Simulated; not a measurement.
# Band structure of BaTiO₃

BaTiO₃ (space group P4mm, No. 99), with a = 3.985 Å and c = 4.202 Å. The bands below were taken from a PBE calculation by the program (a plane-wave cutoff of 420 eV and 6 × 6 × 6 k-points). Dots are the computed points. Zero is the top of the valence band.

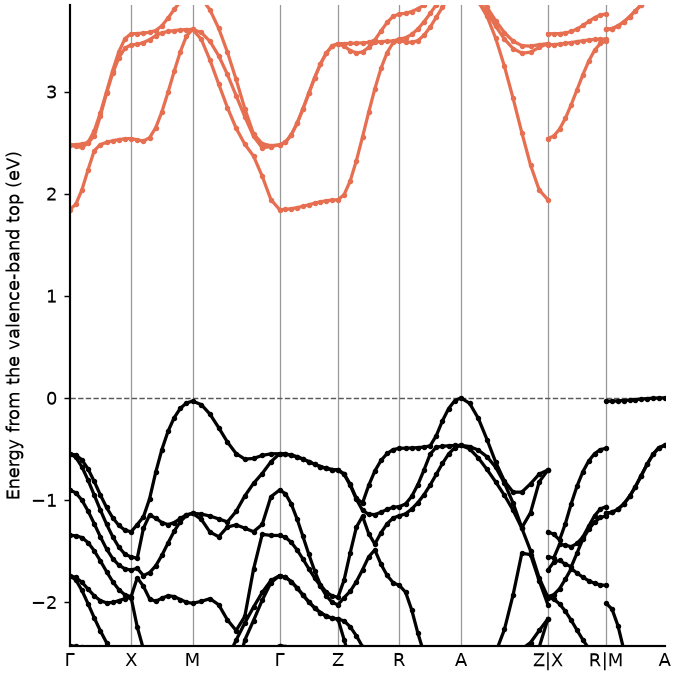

On the lines shown, the highest filled state is at A, the lowest empty one at Γ. That makes an indirect gap of 1.84 eV. Vertical transitions start at 2.39 eV, at Γ. Gaps from PBE tend to fall short of measured ones, often by a third or more. Spin–orbit coupling isn't included.

| point | highest filled (eV) | lowest empty (eV) | difference (eV) |
| --- | --- | --- | --- |
| Γ | −0.55 | 1.84 | 2.39 |
| X | −1.31 | 2.54 | 3.85 |
| M | −0.03 | 3.61 | 3.64 |
| Z | −0.71 | 1.94 | 2.65 |
| R | −0.49 | 3.50 | 3.99 |
| A | 0.00 | 3.99 | 3.99 |

Some of these levels lie outside the frame of the plot.

The run (SCF and bands, PBE, BaTiO3, 5 atoms, k-mesh 6×6×6, cutoff 420 eV) took 4.5 s on 1 × NVIDIA H100 80GB HBM3 (shared by up to 6 runs) with 3 threads of AMD EPYC 7R13 (Zen 3), shared host.
